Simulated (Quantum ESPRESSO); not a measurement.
# Vibrational spectrum of crystalline AlN

AlN in the cubic space group F4̄3m, with a = 4.333 Å. The plot shows phonons computed with LDA in Quantum ESPRESSO by density-functional perturbation theory on 4 × 4 × 4 wavevectors, at the computed lattice constants. Acoustic and optical branches have colours of their own. The density of states beside it is slightly smoothed.

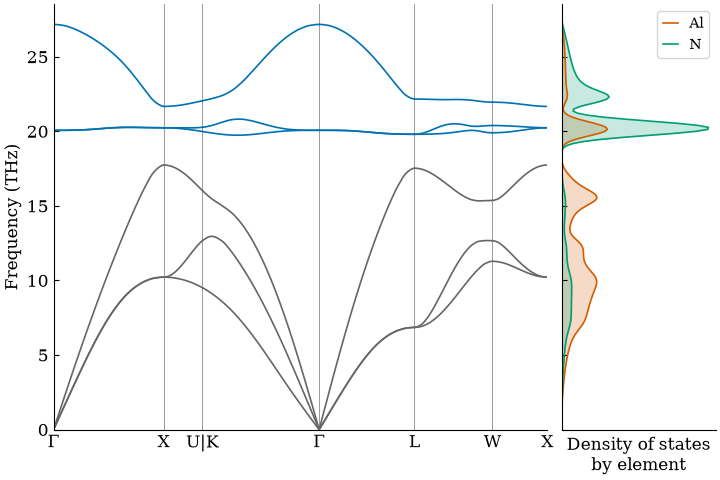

With two atoms in the primitive cell there are six branches, three of them acoustic. The top of the dispersion is 27.17 THz, reached at Γ. Between 17.74 and 19.74 THz there are no modes; this gap parts the acoustic from the optical branches on these lines. The density of states peaks near 20.15 THz; half of all modes lie below 17.51 THz. Along Γ–X, for example, the two lowest branches coincide: they are the transverse acoustic pair, which reaches 10.22 THz at X. The slopes of the acoustic branches next to Γ give speeds of sound towards X of 7.0 km/s for the two transverse waves and 9.7 km/s for the longitudinal one.

```
point                         frequencies (THz)
    Γ              0.00 (3×), 20.07 (2×), 27.17
    X      10.22 (2×), 17.74, 20.24 (2×), 21.67
 U, K   9.51, 12.68, 16.02, 19.99, 20.27, 22.05
    L       6.85 (2×), 17.53, 19.80 (2×), 22.17
    W  11.29, 12.67, 15.37, 19.90, 20.39, 21.96
```

AlN normally takes another structure (P6₃mc).

Wall times in the study that this comes from, which may hold more runs than are used here (LDA, AlN, 2 atoms, k-mesh 8×8×8, cutoff 84 Ry), on shared hosts:

| program | run | q-mesh | hardware | wall time |
| --- | --- | --- | --- | --- |
| Quantum ESPRESSO's pw.x | SCF | – | 4 MPI ranks of AMD EPYC 9B45 (Zen 5) | 2 s |
| Quantum ESPRESSO's ph.x | phonons by linear response | 4×4×4 | 4 MPI ranks of AMD EPYC 9B45 (Zen 5) | 4.2 min |
| Quantum ESPRESSO's matdyn.x | phonon dispersion | 4×4×4 | 1 thread of AMD EPYC 9B45 (Zen 5) | 0.57 s |

Each time is that of one step. Some steps read the files of earlier runs, which need not all be listed here.

[This study's Quantum ESPRESSO runs used version 7.5.]
